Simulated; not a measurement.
# Sensitivity of the G0W0 gap of VBiO4 (I4_1/a)

Aim: change settings of a G0W0 run on VBiO4 (I4_1/a) and see what moves.

Method: G0W0 on PBE, plane waves, PAW; PAW set soft_1.

## Step 1: The structure

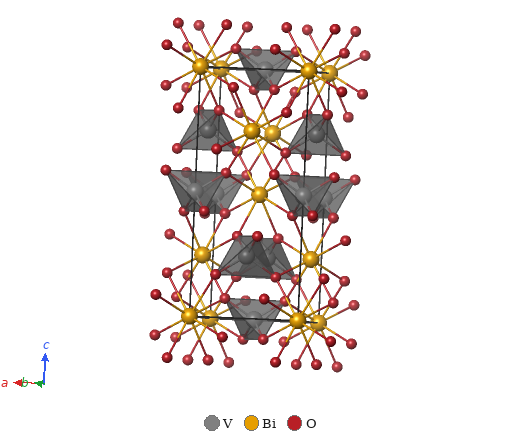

Start, viewed from a free direction; vanadium grey, bismuth orange, oxygen red. This picture shows the conventional cell, with its axes. Some periodic images of atoms are drawn too.

The cell and positions are those that the Materials Project relaxed with its own functionals (PBE, PBE+U or r2SCAN), kept fixed. Spin-orbit coupling is left out unless a step names it.

## Step 2: The base run: 4×4×4 mesh, 345 empty bands, screening to 100 eV, PAW set soft_1 files

Now the one-shot GW correction: screening in the RPA, then the self-energy of the levels asked for. This step takes PAW set soft_1 files.

The input, input.yaml:

```yaml
crystal:
  lattice:
    - [-2.56105292, 2.56105292, 5.7960647]
    - [2.56105292, -2.56105292, 5.7960647]
    - [2.56105292, 2.56105292, -5.7960647]
  atoms:
    - { symbol: V, position: [0.5, 0.5, 0.0] }
    - { symbol: V, position: [0.25, 0.75, 0.5] }
    - { symbol: Bi, position: [0.0, 0.0, 0.0] }
    - { symbol: Bi, position: [0.75, 0.25, 0.5] }
    - { symbol: O, position: [0.17085109, 0.56190276, 0.89100626] }
    - { symbol: O, position: [0.31190276, 0.9208965, 0.89105167] }
    - { symbol: O, position: [0.02984483, 0.42085109, 0.10894833] }
    - { symbol: O, position: [0.6708965, 0.27984483, 0.10899374] }
    - { symbol: O, position: [0.0791035, 0.97015517, 0.39100626] }
    - { symbol: O, position: [0.72015517, 0.82914891, 0.39105167] }
    - { symbol: O, position: [0.57914891, 0.68809724, 0.60899374] }
    - { symbol: O, position: [0.43809724, 0.3291035, 0.60894833] }
kpoints:
  mp_grid: { grid: [4, 4, 4] }
hamiltonian:
  xc: pbe
  pseudopotentials: { kind: paw, paw: { folder: soft_1 } }
scf:
  occupations: { method: fixed }
gw:
  n_empty_bands: 345
  ecut_chi: 100
  qp_bands: [v4, c4]
  qp_kpoints: band_edges
  screening: { model: contour_deformation }
```

On the command line:

```bash
dft run input.yaml --threads 3 --pin off --max-ram 92160MiB --backend cuda --events-out ev --progress --plain --runs-dir out --devices 1 --max-vram 13GiB
```

Numbers of over 12 decimals in the logs are rounded to 6 here.

Log:

```text
GPUs: using 1 of 1 available (devices: 1).
Engine: dft, x86_64-unknown-linux-gnu
Pseudopotentials: kind: paw
Pseudopotential: V, paw, valence charge 13, recommended cutoff 420 eV (normal), soft_1/V.paw
Pseudopotential: Bi, paw, valence charge 15, recommended cutoff 420 eV (normal), soft_1/Bi.paw
Pseudopotential: O, paw, valence charge 6, recommended cutoff 420 eV (normal), soft_1/O.paw
Functional definition: PBE
  parameter kappa = 0.804
  parameter beta = 0.066725
  exchange = pbe_x(kappa = kappa, mu = beta*pi^2/3)
  correlation = pbe_c(beta = beta)
device memory: the entry about to start is reckoned to put 4.2 GiB on a device that reports 49.1 GiB free (of which the cap on the GPU budget leaves the run 13.0 GiB)
GPU FFT provider: cuFFT
GPU libraries: cuBLAS 13.8.2, cuFFT 12.4.0, cuSOLVER 12.3.4
Crystal: 12 atoms, lattice volume = 152.065 Å³
Basis set: ecut = 420 eV, 2995 PW (Γ)
Bands: 64, of which v1, the nominal top of the filled ones, is band 52 counted from 1 (51 counted from 0)
Symmetry: 8 space group operations
Space group: I41/a (ITA 88), of the structure as read, at distance tolerance 5.3e-5 Å
k-points: 14 of 64
Non-local potential: V, projectors of the file, l = 0: 3, l = 1: 2, l = 2: 3, l = 3: 1
Non-local potential: Bi, projectors of the file, l = 0: 2, l = 1: 2, l = 2: 2, l = 3: 1
Non-local potential: O, projectors of the file, l = 0: 2, l = 1: 2, l = 2: 1
PAW form: soft (Blöchl's): semilocal exchange-correlation on the pseudo side does not see the compensation charge
PAW one-centre angular grid: V, 590 points (default); XC on 64 Gauss nodes
PAW one-centre angular grid: Bi, 590 points (default); XC on 64 Gauss nodes
PAW one-centre angular grid: O, 110 points (default); XC on 64 Gauss nodes
Initial density: superposition of atomic densities (chi_scale 0.1, normalization cell, long waves kept (reshape's long-wave potential 0.01 eV rms))
Initial wavefunctions: pseudopotential atomic-orbital guess
GPU buffer pool allocated for 110592 grid points (all kernels)
GPU transforms: local potential and band sums: pruned to the plane-wave sphere, on 45×45×45
Functional: x = pbe(κ = 0.804, μ = 0.219515), c = pbe(β = 0.066725)
SCF iter   1: F=—  HF=-35169.242722 eV  |F-HF|=—  |Δ(HF+E_count)|=         —  Δρ=7.90e-2  dr2=1.66e1  ethr=3.10e-3  ⟨swp⟩=4.0  Hψ=2631  notcnv=0  defer=110
preconditioner: auto → Resta (q_TF=auto, 2.561 Å⁻¹)  ε∞=5.5  [insulator: Δε(μ)=1.398 eV  Ē_g=13.342 eV  n_scr=36 (ndim 8)  ℏωp=28.2 eV  f_vac=0.000  ε∞_Penn≈5.5]
SCF iter   2: F=—  HF=-35167.738403 eV  |F-HF|=—  |Δ(HF+E_count)|=    1.50e0  Δρ=7.33e-2  dr2=8.02e0  ethr=3.10e-3  ⟨swp⟩=3.0  Hψ=2186  notcnv=0  defer=122
[...]
NSCF: frozen V_eff on 1 k-points
SCF converged after 10 iterations
Free energy (F): -35166.499152 eV
Harris-Foulkes:  -35166.499152 eV  (|F-HF|=1.86e-8)
Internal energy: -35166.499152 eV  (E = F + TS)
E sigma→0 (E₀):  -35166.499152 eV
Fermi energy:    8.798492 eV
--- Per-component energies (eV) ---
  E_band       = -668.444450
  E_kinetic    = 2434.352175
  E_local      = -7668.920680  (includes V_loc(G=0)·N_el)
  E_nonlocal   = 1393.957771
  E_hartree    = 2898.160599
  E_xc         = -1109.836961
  E_vxc        = -1287.635002  (∫ρ·V_xc dr)
  E_paw        = -24863.627770  (= ΣΔE_a)
  E_vpaw       = -1336.521285  (= ΣTr[D̂ρ^β])
  E_aug_tail   = 0.008582  (compensation charges beyond the density's cutoff)
  E_ewald      = -8250.592868
  E_smearing   = -0.000000  (= −TS)
  E_closure    = -0.000000  (closes the sum)
  Σ components = -35166.499152   (vs F -35166.499152, Δ=0.00e0)
--- Band table (eV; the first three rows and the last of 14) ---
  k-point 0: bands = [... 48 lower, 7.8973, 8.1675, 8.1675, 8.3826, 11.2350, 11.6956, 11.9455, 12.2137, ... 8 higher]
  k-point 1: bands = [... 48 lower, 7.7335, 7.8526, 8.2473, 8.7475, 11.4027, 11.4819, 11.5959, 11.9156, ... 8 higher]
  k-point 2: bands = [... 48 lower, 7.9235, 7.9235, 8.5614, 8.5614, 11.6199, 11.6199, 11.8655, 11.8655, ... 8 higher]
  k-point 13: bands = [... 48 lower, 7.8879, 7.8879, 8.1049, 8.1049, 11.7739, 11.7739, 11.8534, 11.8534, ... 8 higher]
--- G₀W₀: contour deformation, 6 samples at zero and on the imaginary axis and 1 off it, 64 q-points, 345 empty bands' worth ---
  eigenvalues of the whole cell's RPA ε∞ on this k-mesh (on a slab, of 1 + 4πα/V) = 6.0993, 7.3148, 7.3148; static W/v taken at q = 0 is 0.143344
  bands read: the sum over 397 bands ends inside a degenerate multiplet in 4 slots, whose members it reads at an even weight; the widest, k=2: bands 397 to 398 (counted from 1) at 1/2 each
  gw.qp_kpoints: band_edges: 14 of 14 stored k-points solved, in 1 pass; an edge of the gap read off the rows below is read off those points alone
    ik  band        ε_KS         Σx   Σc(E_QP)       V_xc       Z   E_QP_lin       E_QP  E_QP is
     0    49      7.8973   -23.7982     3.3573   -20.3640  0.7242     7.8203     7.8204  root
     0    50      8.1675   -25.6311     4.8804   -20.5799  0.7098     7.9961     7.9967  root
     0    51      8.1675   -25.6311     4.8804   -20.5799  0.7098     7.9961     7.9967  root
     0    52      8.3826   -25.8368     4.3859   -21.3616  0.7219     8.2931     8.2933  root
     0    53     11.2350   -15.9519    -5.8125   -23.0568  0.7218    12.5664    12.5274  root
     0    54     11.6956   -16.6054    -5.8203   -23.7569  0.7158    13.0722    13.0268  root
     0    55     11.9455   -17.2094    -6.3310   -24.8968  0.6850    13.3742    13.3018  root
     0    56     12.2137   -17.4396    -6.2052   -24.9346  0.6838    13.5804    13.5036  root
[...]
13    53     11.7739   -17.0069    -6.1877   -24.5359  0.6945    13.1772    13.1152  root
    13    54     11.7739   -17.0069    -6.1877   -24.5359  0.6945    13.1772    13.1152  root
    13    55     11.8534   -16.8140    -6.0908   -24.2603  0.7026    13.2645    13.2090  root
    13    56     11.8534   -16.8140    -6.0908   -24.2603  0.7026    13.2645    13.2090  root
```

The job ended after 72 s (1 × NVIDIA H100 80GB HBM3 (shared by 6 runs) with 3 threads of AMD EPYC 7R13 (Zen 3), shared host; peak memory 1.7 GiB).

Numbers from this step:

```yaml
bands_summed: 397
rpa_eps_infinity_on_this_mesh_eigenvalues: 6.099, 7.315, 7.315
plane_waves_in_the_screening_matrix: 353
q_points_in_the_mesh: 64
g0w0_gap_on_the_mesh: 3.494 eV
k_of_the_valence_top: 0, 0.25, 0.25
k_of_the_conduction_bottom: 0, -0.5, 0
starting_gap_on_the_mesh: 2.217 eV
z_at_the_valence_top: 0.7374
z_at_the_conduction_bottom: 0.7191
least_direct_g0w0_gap_on_the_computed_points: 3.495 eV
```

The gap on the mesh goes from 2.22 eV to 3.49 eV, a correction of +1.28 eV. Between the two edge states, bare exchange in place of the xc potential would open the gap by 10.53 eV, and correlation takes back 9.25 eV.

## Step 3: Variant: potentials

Other atomic data (norm-conserving) test the pseudisation: the cutoff goes from 420 to 1240 eV, with the same valence electrons.

This step: G0W0 on PBE, plane waves, norm-conserving pseudopotentials.

input.yaml, as its differences from that of step 2:

```diff
@@ -22,3 +22,3 @@
   xc: pbe
-  pseudopotentials: { kind: paw, paw: { folder: soft_1 } }
+  pseudopotentials: { kind: nc }
 scf:
```

Log:

```text
GPUs: using 1 of 1 available (devices: 1).
[...]
GPU FFT provider: cuFFT
GPU libraries: cuBLAS 13.8.2, cuFFT 12.4.0, cuSOLVER 12.3.4
Crystal: 12 atoms, lattice volume = 152.065 Å³
Basis set: ecut = 1240 eV, 15117 PW (Γ)
Bands: 64, of which v1, the nominal top of the filled ones, is band 52 counted from 1 (51 counted from 0)
[... 1 set-up line as in the run before ...]
[...]
k-points: 14 of 64
[...]
GPU buffer pool allocated for 512000 grid points (all kernels)
[...]
SCF iter   1: F=—  HF=-12351.828257 eV  |F-HF|=—  |Δ(HF+E_count)|=         —  Δρ=8.24e-2  dr2=1.57e1  ethr=3.10e-3  ⟨swp⟩=5.2  Hψ=3086  notcnv=0  defer=134
[...]
SCF iter   9: F=-12348.587349 eV  HF=-12348.587349 eV  |F-HF|=5.21e-8  |Δ(HF+E_count)|=   4.64e-6  Δρ=7.02e-6  dr2=7.68e-8  ethr=9.62e-11  ⟨swp⟩=9.6  Hψ=4419  notcnv=0
SCF 1 converged in 9 iterations: F = -12348.587349 eV  dr2 = 7.68e-8
[...]
0    49      7.9740   -23.8038     3.3649   -20.3548  0.7242     7.8899     7.8901  root
     0    50      8.2484   -25.6324     4.8761   -20.5715  0.7099     8.0629     8.0636  root
     0    51      8.2484   -25.6324     4.8761   -20.5715  0.7099     8.0629     8.0636  root
     0    52      8.4626   -25.8496     4.3844   -21.3650  0.7219     8.3622     8.3624  root
     0    53     11.3222   -15.9006    -5.8004   -22.9896  0.7225    12.6492    12.6107  root
     0    54     11.7867   -16.5627    -5.8162   -23.7072  0.7163    13.1598    13.1149  root
     0    55     12.0344   -17.1797    -6.3297   -24.8607  0.6853    13.4572    13.3858  root
     0    56     12.3034   -17.4155    -6.2061   -24.9083  0.6840    13.6662    13.5902  root
[...]
13    53     11.8626   -16.9743    -6.1791   -24.4893  0.6949    13.2596    13.1985  root
    13    54     11.8626   -16.9743    -6.1791   -24.4893  0.6949    13.2596    13.1985  root
    13    55     11.9464   -16.7774    -6.0937   -24.2244  0.7029    13.3545    13.2997  root
    13    56     11.9464   -16.7774    -6.0937   -24.2244  0.7029    13.3545    13.2997  root
[key lines of the parts left out:]
SCF converged after 9 iterations
Free energy (F): -12348.587349 eV
Fermi energy:    8.875540 eV
```

Run time: 1.8 min. Hardware: 1 × NVIDIA H100 80GB HBM3 (shared by 6 runs) with 3 threads; peak memory 3.2 GiB; 2.9 min of CPU time.

The G0W0 gap on the mesh is 3.505 eV.

Against the base:

| setting | base | variant |
| --- | --- | --- |
| files | PAW set soft_1 | norm-conserving |

| quantity | variant | base |
| --- | --- | --- |
| starting gap on the mesh | 2.223 | 2.217 |
| G0W0 gap on the mesh | 3.505 | 3.494 |
| least direct G0W0 gap on the computed points | 3.506 | 3.495 |
| Z at the valence top | 0.737 | 0.737 |
| Z at the conduction bottom | 0.720 | 0.719 |

## Step 4: Variant: potentials

This step: G0W0 on PBE, plane waves, PAW.

input.yaml, as its differences from that of step 3:

```diff
@@ -22,3 +22,3 @@
   xc: pbe
-  pseudopotentials: { kind: nc }
+  pseudopotentials: { kind: paw, source: dft }
 scf:
```

Log:

```text
GPUs: using 1 of 1 available (devices: 1).
[...]
GPU FFT provider: cuFFT
GPU libraries: cuBLAS 13.8.2, cuFFT 12.4.0, cuSOLVER 12.3.4
Crystal: 12 atoms, lattice volume = 152.065 Å³
Basis set: ecut = 930 eV, 9761 PW (Γ)
Bands: 72, of which v1, the nominal top of the filled ones, is band 60 counted from 1 (59 counted from 0)
[... 1 set-up line as in the run before ...]
[...]
k-points: 14 of 64
[...]
GPU buffer pool allocated for 512000 grid points (all kernels)
[...]
SCF iter   1: F=—  HF=-42517.685142 eV  |F-HF|=—  |Δ(HF+E_count)|=         —  Δρ=7.74e-2  dr2=1.15e1  ethr=3.10e-3  ⟨swp⟩=4.2  Hψ=2885  notcnv=0  defer=115
[...]
SCF iter  10: F=-42515.002325 eV  HF=-42515.002325 eV  |F-HF|=1.59e-8  |Δ(HF+E_count)|=   3.26e-8  Δρ=5.51e-6  dr2=3.64e-8  ethr=8.33e-11  ⟨swp⟩=8.2  Hψ=4079  notcnv=0
SCF 1 converged in 10 iterations: F = -42515.002325 eV  dr2 = 3.64e-8
[...]
0    57      8.5257   -23.7866     3.3533   -20.3559  0.7239     8.4482     8.4483  root
     0    58      8.7986   -25.6236     4.8727   -20.5697  0.7097     8.6166     8.6174  root
     0    59      8.7986   -25.6236     4.8727   -20.5697  0.7097     8.6166     8.6174  root
     0    60      9.0121   -25.8299     4.3793   -21.3557  0.7217     8.9171     8.9173  root
     0    61     11.8587   -15.9533    -5.8272   -23.0564  0.7215    13.1720    13.1347  root
     0    62     12.3202   -16.6076    -5.8360   -23.7594  0.7155    13.6797    13.6359  root
     0    63     12.5694   -17.2154    -6.3418   -24.9001  0.6847    13.9817    13.9123  root
     0    64     12.8409   -17.4485    -6.2125   -24.9398  0.6834    14.1945    14.1198  root
[...]
13    61     12.3983   -17.0130    -6.1996   -24.5411  0.6942    13.7863    13.7268  root
    13    62     12.3983   -17.0130    -6.1996   -24.5411  0.6942    13.7863    13.7268  root
    13    63     12.4783   -16.8176    -6.1028   -24.2616  0.7023    13.8730    13.8195  root
    13    64     12.4783   -16.8176    -6.1028   -24.2616  0.7023    13.8730    13.8195  root
[key lines of the parts left out:]
SCF converged after 10 iterations
Free energy (F): -42515.002325 eV
Fermi energy:    9.430311 eV
```

Run time: 1.8 min. Hardware: 1 × NVIDIA H100 80GB HBM3 (shared by 6 runs) with 3 threads; peak memory 2.6 GiB; 3.3 min of CPU time.

The G0W0 gap on the mesh is 3.470 eV.

Against the base:

| setting | base | variant |
| --- | --- | --- |
| files | PAW set soft_1 | hard PAW |

| quantity | variant | base |
| --- | --- | --- |
| starting gap on the mesh | 2.209 | 2.217 |
| G0W0 gap on the mesh | 3.470 | 3.494 |
| least direct G0W0 gap on the computed points | 3.471 | 3.495 |
| Z at the valence top | 0.737 | 0.737 |
| Z at the conduction bottom | 0.719 | 0.719 |

## Step 5: Variant: frequency model

A plasmon pole stands in for the full frequency dependence of the screening; this run shows what that costs in accuracy.

This step: G0W0 on PBE, plane waves, PAW; PAW set soft_1.

input.yaml, as its differences from that of step 4:

```diff
@@ -22,3 +22,3 @@
   xc: pbe
-  pseudopotentials: { kind: paw, source: dft }
+  pseudopotentials: { kind: paw, paw: { folder: soft_1 } }
 scf:
@@ -30,2 +30,2 @@
   qp_kpoints: band_edges
-  screening: { model: contour_deformation }
+  screening: { model: godby_needs }
```

Log:

```text
GPUs: using 1 of 1 available (devices: 1).
[...]
GPU FFT provider: cuFFT
GPU libraries: cuBLAS 13.8.2, cuFFT 12.4.0, cuSOLVER 12.3.4
Crystal: 12 atoms, lattice volume = 152.065 Å³
Basis set: ecut = 420 eV, 2995 PW (Γ)
Bands: 64, of which v1, the nominal top of the filled ones, is band 52 counted from 1 (51 counted from 0)
[... 1 set-up line as in the run before ...]
[...]
k-points: 14 of 64
[...]
GPU buffer pool allocated for 110592 grid points (all kernels)
[...]
SCF iter   1: F=—  HF=-35169.242722 eV  |F-HF|=—  |Δ(HF+E_count)|=         —  Δρ=7.90e-2  dr2=1.66e1  ethr=3.10e-3  ⟨swp⟩=4.0  Hψ=2631  notcnv=0  defer=110
[...]
SCF iter  10: F=-35166.499152 eV  HF=-35166.499152 eV  |F-HF|=1.86e-8  |Δ(HF+E_count)|=   2.33e-7  Δρ=4.03e-6  dr2=2.95e-8  ethr=9.62e-11  ⟨swp⟩=9.2  Hψ=3044  notcnv=0
SCF 1 converged in 10 iterations: F = -35166.499152 eV  dr2 = 2.95e-8
[...]
0    49      7.8973   -23.7982     3.3821   -20.3640  0.7729     7.8452     7.8452  root
     0    50      8.1675   -25.6311     4.9188   -20.5799  0.7606     8.0350     8.0351  root
     0    51      8.1675   -25.6311     4.9188   -20.5799  0.7606     8.0350     8.0351  root
     0    52      8.3826   -25.8368     4.4456   -21.3616  0.7654     8.3529     8.3529  root
     0    53     11.2350   -15.9519    -5.6947   -23.0568  0.7703    12.6578    12.6451  root
     0    54     11.6956   -16.6054    -5.6781   -23.7569  0.7667    13.1837    13.1689  root
     0    55     11.9455   -17.2094    -6.0900   -24.8968  0.7503    13.5630    13.5428  root
     0    56     12.2137   -17.4396    -5.9332   -24.9346  0.7510    13.7891    13.7755  root
[...]
13    53     11.7739   -17.0069    -5.9803   -24.5359  0.7568    13.3430    13.3226  root
    13    54     11.7739   -17.0069    -5.9803   -24.5359  0.7568    13.3430    13.3226  root
    13    55     11.8534   -16.8140    -5.9033   -24.2603  0.7594    13.4132    13.3965  root
    13    56     11.8534   -16.8140    -5.9033   -24.2603  0.7594    13.4132    13.3965  root
[key lines of the parts left out:]
SCF converged after 10 iterations
Free energy (F): -35166.499152 eV
Fermi energy:    8.798492 eV
```

It took 68 s on 1 × NVIDIA H100 80GB HBM3 (shared by 6 runs) with 3 threads; peak memory 2.8 GiB; 2.6 min of CPU time.

The G0W0 gap on the mesh is 3.533 eV.

Against the base:

| setting | base | variant |
| --- | --- | --- |
| frequency model | contour deformation | plasmon pole |

| quantity | variant | base |
| --- | --- | --- |
| starting gap on the mesh | 2.217 | 2.217 |
| G0W0 gap on the mesh | 3.533 | 3.494 |
| least direct G0W0 gap on the computed points | 3.533 | 3.495 |
| Z at the valence top | 0.777 | 0.737 |
| Z at the conduction bottom | 0.770 | 0.719 |

## Step 6: What came out

- base: 3.49 eV, 72 s
- potentials: 3.51 eV, 1.8 min
- potentials: 3.47 eV, 1.8 min
- frequency model: 3.53 eV, 68 s

What this shows: Potentials: the gap moves by +0.01 eV (the plane-wave cutoff goes from 420 to 1240 eV). Potentials: the gap moves by −0.02 eV (the plane-wave cutoff goes from 420 to 930 eV). Frequency model: the gap moves by +0.04 eV. All runs here use a coarse mesh and modest cutoffs; they test settings and are not final values. Where an edge is built on 6p states of lead, bismuth or thallium, scalar-relativistic gaps usually stand too wide, by a few tenths to over one eV. The runs have no spin polarisation. For a closed low-spin shell that is the natural state; where a d or f shell is open it is a constraint, and the gap is then not the crystal's own. With d states at the gap, one-shot GW leans hard on its start. The many-body steps are scalar-relativistic: spin-orbit coupling is not in them.

[Paths, hosts, dates, memory and timing lines, banners, echoed tables and standing remarks are left out of the program output.]

[Logs are printed without paths, hosts, clocks, repeated set-up lines and the standing remarks that a program may print on its own settings, such as how far it seeks lower states.]

[Runs of the session that timed out or met a known fault of the program may be left out.]

[Cells called generated may have been cut or substituted from an entry of the Crystallography Open Database or the Materials Project.]

[Hosts, paths, dates, database ids (printed as entryN), source tags and the programs' standing remarks are cut or masked in the printed files.]
